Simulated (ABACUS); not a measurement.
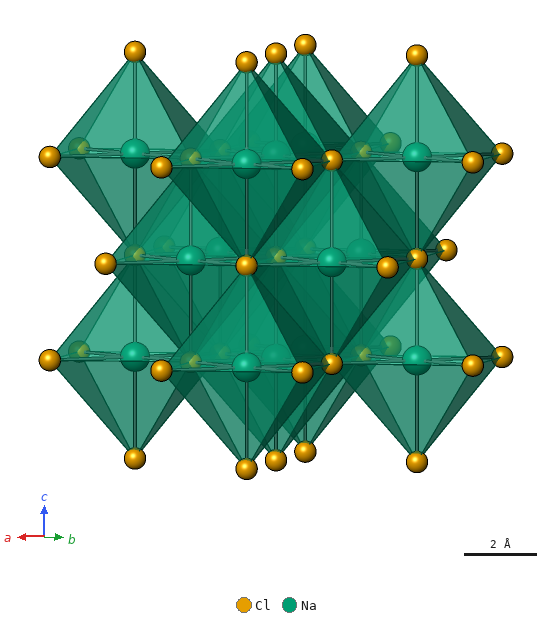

Fig. 1: The structure as given in the input (polyhedral view of the cell 4 times as large as that of the calculation, set on its symmetry axes, seen at an oblique angle; polyhedra are completed across the faces of the cell).

**NaCl: single-point calculation at one volume of an equation of state (part 1 of 2)**

NaCl (Fm-3m, 2 atoms in the cell), computed with Kohn-Sham DFT of a periodic cell, PBE, PseudoDojo NC SR 0.4.1 PBE standard, no spin polarisation (ABACUS 3.10.1).

The structure derives from a Materials Project entry. It belongs to a series of runs on one base structure; here: volume scaled by 1.06.

**Input**
```
INPUT_PARAMETERS
suffix              NaCl
calculation         scf
basis_type          lcao
pseudo_dir          ./
orbital_dir         ./
symmetry            1
dft_functional      pbe
ecutwfc             100
pseudo_rcut         10
nspin               1
nbands              9
ks_solver           genelpa
smearing_method     fd
smearing_sigma      0.00367493
scf_thr             1e-07
scf_nmax            100
mixing_type         broyden
mixing_beta         0.7
cal_force           1
cal_stress          1
out_mul             1
```

**File STRU**
```
ATOMIC_SPECIES
Cl 35.4500 Cl.upf
Na 22.9898 Na.upf

NUMERICAL_ORBITAL
Cl_confined-atom_7au_1s1p.orb
Na_confined-atom_9au_2s1p.orb

LATTICE_CONSTANT
1.8897261246

LATTICE_VECTORS
0.0000000000 2.8488626834 2.8488626834
2.8488626834 0.0000000000 2.8488626834
2.8488626834 2.8488626834 0.0000000000

ATOMIC_POSITIONS
Direct

Cl
0.0
1
0.5000000000 0.5000000000 0.5000000000 1 1 1

Na
0.0
1
0.0000000000 0.0000000000 0.0000000000 1 1 1
```

**File KPT**
```
K_POINTS
0
Gamma
8 8 8 0 0 0
```

Hardware: 4 threads of AMD EPYC (Zen 3), 24 GiB of memory available, shared host.

Launch command:
```bash
OMP_NUM_THREADS=1 mpirun -np 4 abacus > log
```

**The program's output**
```
ABACUS v3.10.1

               Atomic-orbital Based Ab-initio Computation at UStc

 ------------------------------------------------------------------------------------

 READING GENERAL INFORMATION
                           global_out_dir = OUT.NaCl/
                           global_in_card = INPUT
                               pseudo_dir = ./
                              orbital_dir = ./
                                    DSIZE = 4
                                    GSIZE = 1

 READING UNITCELL INFORMATION
                                    ntype = 2
                  lattice constant (Bohr) = 1.88973
              lattice constant (Angstrom) = 1

 READING ATOM TYPE 1
                               atom label = Cl
                      L=0, number of zeta = 1
                      L=1, number of zeta = 1
             number of atom for this type = 1

 READING ATOM TYPE 2
                               atom label = Na
                      L=0, number of zeta = 2
                      L=1, number of zeta = 1
             number of atom for this type = 1

                        TOTAL ATOM NUMBER = 2
DIRECT COORDINATES
    atom                   x                   y                   z     mag                  vx                  vy                  vz
taud_Cl1            0.5000000000        0.5000000000        0.5000000000  0.0000        0.0000000000        0.0000000000        0.0000000000
taud_Na1            0.0000000000        0.0000000000        0.0000000000  0.0000        0.0000000000        0.0000000000        0.0000000000

                          Volume (Bohr^3) = 312.062
                             Volume (A^3) = 46.2428

 Lattice vectors: (Cartesian coordinate: in unit of a_0)
                   +0            +2.84886            +2.84886
             +2.84886                  +0            +2.84886
             +2.84886            +2.84886                  +0
 Reciprocal vectors: (Cartesian coordinate: in unit of 2 pi/a_0)
            -0.175509           +0.175509           +0.175509
            +0.175509           -0.175509           +0.175509
            +0.175509           +0.175509           -0.175509
 The esolver type has been set to : ksdft_lcao

                PAO radial cut off (Bohr) = 10

 Read in pseudopotential file is Cl.upf
                     pseudopotential type = NC
          exchange-correlation functional = PBE
                 nonlocal core correction = 1
                        valence electrons = 7
                                     lmax = 2
                           number of zeta = 2
                     number of projectors = 6
                           L of projector = 0
                           L of projector = 0
                           L of projector = 1
                           L of projector = 1
                           L of projector = 2
                           L of projector = 2
                PAO radial cut off (Bohr) = 10

 Read in pseudopotential file is Na.upf
                     pseudopotential type = NC
          exchange-correlation functional = PBE
                 nonlocal core correction = 0
                        valence electrons = 9
                                     lmax = 1
                           number of zeta = 3
                     number of projectors = 4
                           L of projector = 0
                           L of projector = 0
                           L of projector = 1
                           L of projector = 1
     initial pseudo atomic orbital number = 9

 SETUP THE ELECTRONS NUMBER
            electron number of element Cl = 7
      total electron number of element Cl = 7
            electron number of element Na = 9
      total electron number of element Na = 9
            AUTOSET number of electrons:  = 16
                           occupied bands = 8
                                   NLOCAL = 9
                                   NBANDS = 9
                                   NBANDS = 9
                                   NLOCAL = 9

%%%%%%%%%%%%%%%%%%%%%%%%%%%%%%%%%%%%%%%%%%%%%%%%%%%%%%%%%%%%%%%%%%%%%%%%%%%%%%%%%%%%%%%%%%%%%%%%%%%%%%%%%%
 Warning: the number of valence electrons in pseudopotential > 1 for Na: [Ne] 3s1
 Pseudopotentials with additional electrons can yield (more) accurate outcomes, but may be less efficient.
 If you're confident that your chosen pseudopotential is appropriate, you can safely ignore this warning.
%%%%%%%%%%%%%%%%%%%%%%%%%%%%%%%%%%%%%%%%%%%%%%%%%%%%%%%%%%%%%%%%%%%%%%%%%%%%%%%%%%%%%%%%%%%%%%%%%%%%%%%%%%

 SETUP THE PLANE WAVE BASIS
 energy cutoff for charge/potential (unit:Ry) = 400
            fft grid for charge/potential = [ 50, 50, 50 ]
                        fft grid division = [ 5, 5, 5 ]
        big fft grid for charge/potential = [ 10, 10, 10 ]
                                     nbxx = 300
                                     nrxx = 37500

 SETUP PLANE WAVES FOR CHARGE/POTENTIAL
                    number of plane waves = 42087
                         number of sticks = 1597

 PARALLEL PW FOR CHARGE/POTENTIAL
     PROC   COLUMNS(POT)             PW
        1            400          10523
        2            399          10521
        3            399          10522
        4            399          10521
 --------------- sum -------------------
        4           1597          42087
                            number of |g| = 393
                                  max |g| = 36.1014
                                  min |g| = 0.0924098

----------- Double Check Mixing Parameters Begin ------------
mixing_type: broyden
mixing_beta: 0.7
mixing_gg0: 1
mixing_gg0_min: 0.1
mixing_ndim: 8
----------- Double Check Mixing Parameters End ------------

 LATTICE VECTORS: (CARTESIAN COORDINATE: IN UNIT OF A0)
                   +0            +2.84886            +2.84886
             +2.84886                  +0            +2.84886
             +2.84886            +2.84886                  +0
                       right hand lattice = 1
                                   NORM_A = 4.0289
                                   NORM_B = 4.0289
                                   NORM_C = 4.0289
                           ALPHA (DEGREE) = 60
                           BETA  (DEGREE) = 60
                           GAMMA (DEGREE) = 60

 The lattice vectors have been changed (STRU_SIMPLE.cif)

(for optimal symmetric configuration:)
                             BRAVAIS TYPE = 3
                     BRAVAIS LATTICE NAME = 03. Cubic F (face-centered)
                                    ibrav = 3
                                    IBRAV = 3
                                  BRAVAIS = FACE CENTERED CUBIC
                       LATTICE CONSTANT A = 5.69773
Original cell was already a primitive cell.
                        ROTATION MATRICES = 48
              PURE POINT GROUP OPERATIONS = 48
                   SPACE GROUP OPERATIONS = 48
                              POINT GROUP = O_h
               POINT GROUP IN SPACE GROUP = O_h

 SETUP K-POINTS
                                    nspin = 1
                   Input type of k points = Monkhorst-Pack(Gamma)
                                   nkstot = 512
                       right hand lattice = 1
(for reciprocal lattice: )
                             BRAVAIS TYPE = 2
                     BRAVAIS LATTICE NAME = 02. Cubic I (body-centered)
                                    ibrav = 2
                       right hand lattice = 1
(for k-lattice: )
                             BRAVAIS TYPE = 2
                     BRAVAIS LATTICE NAME = 02. Cubic I (body-centered)
                                    ibrav = 2
                       right hand lattice = 1
                        ROTATION MATRICES = 48
                               nkstot_ibz = 29
K-POINTS REDUCTION ACCORDING TO SYMMETRY
     IBZ    DIRECT_X    DIRECT_Y    DIRECT_Z  WEIGHT  ibz2bz
       1  0.00000000  0.00000000  0.00000000  0.0020       0
       2  0.12500000  0.12500000  0.12500000  0.0156       1
       3  0.25000000  0.25000000  0.25000000  0.0156       2
       4  0.37500000  0.37500000  0.37500000  0.0156       3
       5  0.50000000  0.50000000  0.50000000  0.0078       4
       6  0.12500000  0.12500000  0.00000000  0.0117       9
       7  0.25000000  0.25000000  0.12500000  0.0469      10
       8  0.37500000  0.37500000  0.25000000  0.0469      11
       9  0.50000000  0.50000000  0.37500000  0.0469      12
      10  0.50000000  0.37500000  0.37500000  0.0469      13
      11  0.37500000  0.25000000  0.25000000  0.0469      14
      12  0.12500000  0.12500000  0.25000000  0.0234      15
      13  0.25000000  0.25000000  0.00000000  0.0117      18
      14  0.37500000  0.37500000  0.12500000  0.0469      19
      15  0.50000000  0.50000000  0.25000000  0.0469      20
      16 -0.37500000  0.37500000  0.37500000  0.0469      21
      17  0.50000000  0.25000000  0.25000000  0.0234      22
      18  0.37500000  0.37500000  0.00000000  0.0117      27
      19  0.50000000  0.50000000  0.12500000  0.0469      28
      20 -0.25000000  0.37500000  0.37500000  0.0234      29
      21  0.50000000  0.50000000  0.00000000  0.0059      36
      22  0.37500000  0.25000000  0.12500000  0.0469      83
      23  0.50000000  0.37500000  0.25000000  0.0938      84
      24  0.50000000  0.37500000 -0.37500000  0.0469      85
      25  0.50000000  0.37500000  0.12500000  0.0469      92
      26  0.50000000  0.37500000 -0.25000000  0.0938      93
      27 -0.37500000  0.37500000  0.25000000  0.0469      94
      28 -0.12500000  0.50000000  0.37500000  0.0234     101
      29  0.50000000  0.25000000 -0.25000000  0.0117     166

                               nkstot now = 29
[... K-POINTS DIRECT COORDINATES: 29 rows ...]

           k-point number in this process = 29
       minimum distributed K point number = 29
[... stars of the k points ...]

[... K-POINTS CARTESIAN COORDINATES: 29 rows ...]

[... K-POINTS DIRECT COORDINATES: 29 rows ...]

 SETUP PLANE WAVES FOR WAVE FUNCTIONS
     energy cutoff for wavefunc (unit:Ry) = 100
              fft grid for wave functions = [ 50, 50, 50 ]
                    number of plane waves = 6615
                         number of sticks = 463

 PARALLEL PW FOR WAVE FUNCTIONS
     PROC   COLUMNS(POT)             PW
        1            116           1655
        2            115           1653
        3            116           1654
        4            116           1653
 --------------- sum -------------------
        4            463           6615

 SET NONLOCAL PSEUDOPOTENTIAL PROJECTORS
 SET NONLOCAL PSEUDOPOTENTIAL PROJECTORS
 max number of nonlocal projetors among all species is 6

 -------------------------------------------
 SELF-CONSISTENT
 -------------------------------------------
```
